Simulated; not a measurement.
# RbBr: 5 runs along one coordinate

System: RbBr (I4/mmm, 2 atoms in the cell).
Method: DFT, r2SCAN, PAW with the program's default frozen-core files, scalar-relativistic; levels at fixed fractional wave vectors of a strained or displaced cell, no spin polarisation.

The 5 runs differ only in the geometry, by a strain of the cell at fixed fractional positions. Against run 3, the strain is εxx = η, εyy = η and εzz = −0.22 η. The structure derives from an entry of the Crystallography Open Database.

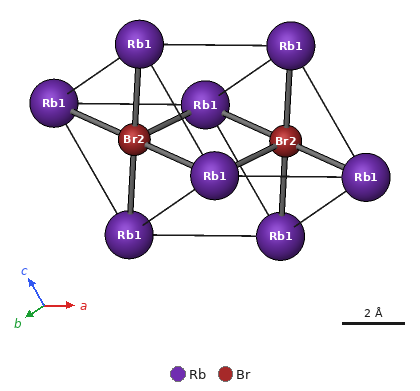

Figure 1. The structure of run 3 (ball-and-stick view of the reduced cell, seen at an oblique angle; atoms are numbered from 1 in the order of the input).

## Input of run 3
```yaml
crystal:
  lattice:
    - [3.47904294398, 3.47904294398, 0.0]
    - [-3.47904294398, 3.47904294398, 0.0]
    - [0.0, 3.47904294398, 3.45928564575]
  atoms:
    - { symbol: Rb, position: [0.0, 0.0, 0.0] }
    - { symbol: Br, position: [0.5, 0.5, 0.0] }
kpoints:
  mp_grid: { grid: [6, 6, 6] }
scf:
  occupations: { method: fixed }
  convergence: { dr2_threshold: 1.0e-10 }
hamiltonian:
  xc: r2scan
  pseudopotentials: { kind: paw }
output:
  forces: true
  stress: true
  eigenstates:
    kpoints:
      - [0.0, 0.0, 0.0]
      - [-0.5, -0.5, -0.5]
      - [-0.5, 0.5, 0.0]
      - [0.0, 0.0, -0.5]
      - [0.0, -0.5, -0.5]
      - [0.0, 0.5, 0.0]
      - [-0.5, 0.0, 0.0]
      - [-0.5, 0.0, -0.5]
  eigenvalues: true
```

Command:
```bash
dft run input.yaml --threads 1 --pin off --max-ram 3072MiB --backend cpu --events-out ev --progress --plain --runs-dir out
```

Run 4 differs from it as follows:
```diff
-    - [3.47904294398, 3.47904294398, 0.0]
-    - [-3.47904294398, 3.47904294398, 0.0]
-    - [0.0, 3.47904294398, 3.45928564575]
+    - [3.49635161534, 3.49635161534, 0.0]
+    - [-3.49635161534, 3.49635161534, 0.0]
+    - [0.0, 3.49635161534, 3.45526048465]
```

## Results, with one run withheld

| run | strain parameter η (%) | free energy per atom, from the lowest run given (meV) | pressure (GPa) | gap on the mesh (eV) |
| --- | --- | --- | --- | --- |
| 1 | −2.4869 | 4.20 | 0.60 | 4.97 |
| 2 | −1.4930 | 0.88 | 0.28 | 4.93 |
| 3 | 0.0000 | 0.00 | −0.11 | 4.86 |
| 4 | 0.4981 | ? | ? | ? |
| 5 | 1.4951 | 3.21 | −0.42 | 4.79 |

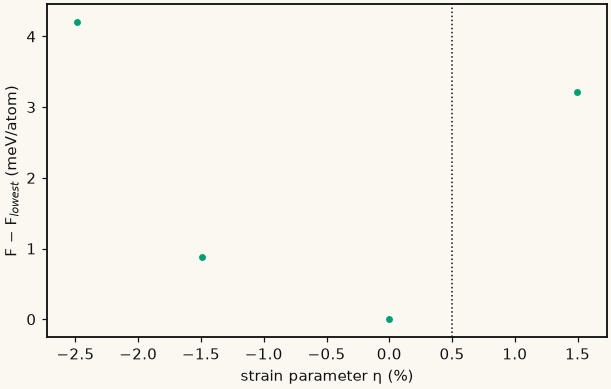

Figure 2. Free energy per atom of the runs given; the dotted line marks run 4.

Fit the runs given and predict run 4.

A quadratic polynomial in the coordinate, fitted to the 4 runs given, misses them by at most 0.11 meV per atom. With x = η + 0.6212, it reads F = −0.17389 − 0.47634 x + 0.98683 x² (meV per atom). At run 4 it gives 0.53 meV per atom, and the run itself gives 0.65. The fit has its minimum at η = −0.3799 %. The gap on the mesh goes, without turning, from 4.97 eV in run 1 to 4.79 eV in run 5; run 4 has 4.84 eV. These are gaps of this functional on this mesh, which can miss the band edges; they aren't the measured gap.

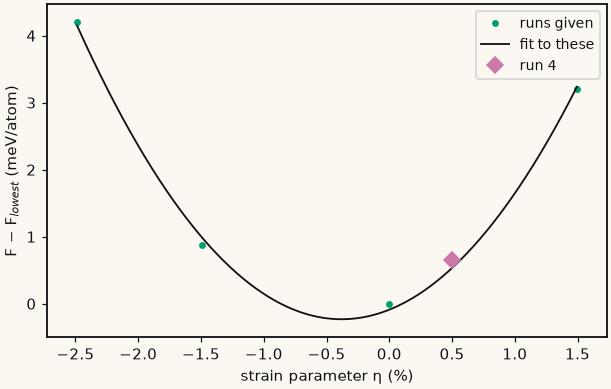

Figure 3. The fit and the withheld run.

## Output, shortened to warnings, some set-up lines, iterations and results (run 4)
```
Basis set: ecut = 500 eV, 2101 PW (Γ), exchange–correlation on 160×160×144 points (64 copies of the dense FFT grid, shifted against one another)
Symmetry: 16 space group operations
k-points: 30 of 216
Initial density: superposition of atomic densities (neutral atoms: chi_scale 0, normalization atom), corrected by the library's trained network
[...]
SCF iter   1: F=—  HF=-6074.814375 eV  |F-HF|=—  |Δ(HF+E_count)|=         —  Δρ=2.47e-3  dr2=2.40e-3  dr2_τ=2.53e-3  ethr=1.77e-3  ⟨swp⟩=6.2  Hψ=2162  notcnv=0  defer=53
SCF iter   2: F=—  HF=-6074.830992 eV  |F-HF|=—  |Δ(HF+E_count)|=   1.66e-2  Δρ=1.35e-3  dr2=4.43e-4  dr2_τ=8.48e-5  ethr=1.50e-5  ⟨swp⟩=3.5  Hψ=990  notcnv=0  defer=59
SCF iter   3: F=—  HF=-6074.831267 eV  |F-HF|=—  |Δ(HF+E_count)|=   2.75e-4  Δρ=2.94e-4  dr2=4.79e-5  dr2_τ=1.21e-5  ethr=2.77e-6  ⟨swp⟩=2.1  Hψ=599  notcnv=0  defer=59
SCF iter   4: F=—  HF=-6074.831275 eV  |F-HF|=—  |Δ(HF+E_count)|=   8.37e-6  Δρ=2.32e-5  dr2=4.88e-7  dr2_τ=4.64e-8  ethr=3.00e-7  ⟨swp⟩=2.0  Hψ=488  notcnv=0  defer=59
SCF iter   5: F=—  HF=-6074.831276 eV  |F-HF|=—  |Δ(HF+E_count)|=   1.16e-6  Δρ=7.49e-6  dr2=2.83e-8  dr2_τ=1.71e-8  ethr=3.05e-9  ⟨swp⟩=2.1  Hψ=613  notcnv=0  defer=26
SCF iter   6: F=—  HF=-6074.831276 eV  |F-HF|=—  |Δ(HF+E_count)|=   3.90e-8  Δρ=2.51e-6  dr2=3.19e-9  dr2_τ=1.91e-9  ethr=1.77e-10  ⟨swp⟩=2.0  Hψ=600  notcnv=0  defer=25
SCF iter   7: F=—  HF=-6074.831276 eV  |F-HF|=—  |Δ(HF+E_count)|=   3.20e-9  Δρ=6.69e-7  dr2=2.16e-10  dr2_τ=8.03e-12  ethr=2.00e-11  ⟨swp⟩=2.0  Hψ=567  notcnv=0  defer=25
SCF iter   8: F=-6074.831276 eV  HF=-6074.831276 eV  |F-HF|=3.64e-12  |Δ(HF+E_count)|=  2.73e-12  Δρ=1.35e-7  dr2=1.06e-11  dr2_τ=7.18e-13  ethr=1.00e-12  ⟨swp⟩=8.1  Hψ=2200  …
SCF 1 converged in 8 iterations: F = -6074.831276 eV  dr2 = 1.06e-11
NSCF: frozen V_eff on 8 k-points
SCF converged after 8 iterations
Free energy (F): -6074.831276 eV
Harris-Foulkes:  -6074.831276 eV  (|F-HF|=3.64e-12)
Internal energy: -6074.831276 eV  (E = F + TS)
E sigma→0 (E₀):  -6074.831276 eV
Fermi energy:    0.508514 eV
--- Per-component energies (eV) ---
  E_band       = -122.791267
  E_kinetic    = 327.862956
  E_local      = -818.070177  (includes V_loc(G=0)·N_el)
  E_nonlocal   = 241.879754
  E_hartree    = 213.214617
  E_xc         = -376.503232
  E_vxc        = -267.120489  (∫ρ·V_xc dr)
  E_paw        = -4904.904250  (= ΣΔE_a)
  E_vpaw       = -48.067368  (= ΣTr[D̂ρ^β])
  E_aug_tail   = -0.000000  (compensation charges beyond the density's cutoff)
  E_vtau       = 14.294888  (kinetic-family band-sum trace: ∫τ·v_τ [+ j·A + Jᵃ·Aᵃ] dr)
  E_ewald      = -758.005823
  E_core_change = -0.305121  (= ΣΔE_core)
  E_smearing   = -0.000000  (= −TS)
  E_closure    = 0.000000  (closes the sum)
  Σ components = -6074.831276   (vs F -6074.831276, Δ=0.00e0)
--- Forces (eV/Å), atoms counted from 1 ---
  atom   1  Rb     0.00000000    -0.00000000     0.00000000
  atom   2  Br    -0.00000000    -0.00000000     0.00000000
  max |Σ_I F_I| component: 9.76e-30 eV/Å
--- Stress (GPa, compression-positive) ---
       -0.333925      -0.000000       0.000000
        0.000000      -0.333925       0.000000
        0.000000       0.000000       0.002952
  P = ⅓ Tr σ = -0.2216 GPa (-2.216 kbar)
```

Run times: 5 timed runs behind this (inputs of 2 atoms) took 6.8 to 8.6 s of wall time each (median 7.3 s), on one thread of Arm Neoverse V2. The hosts were shared with other jobs. The program was a development build.
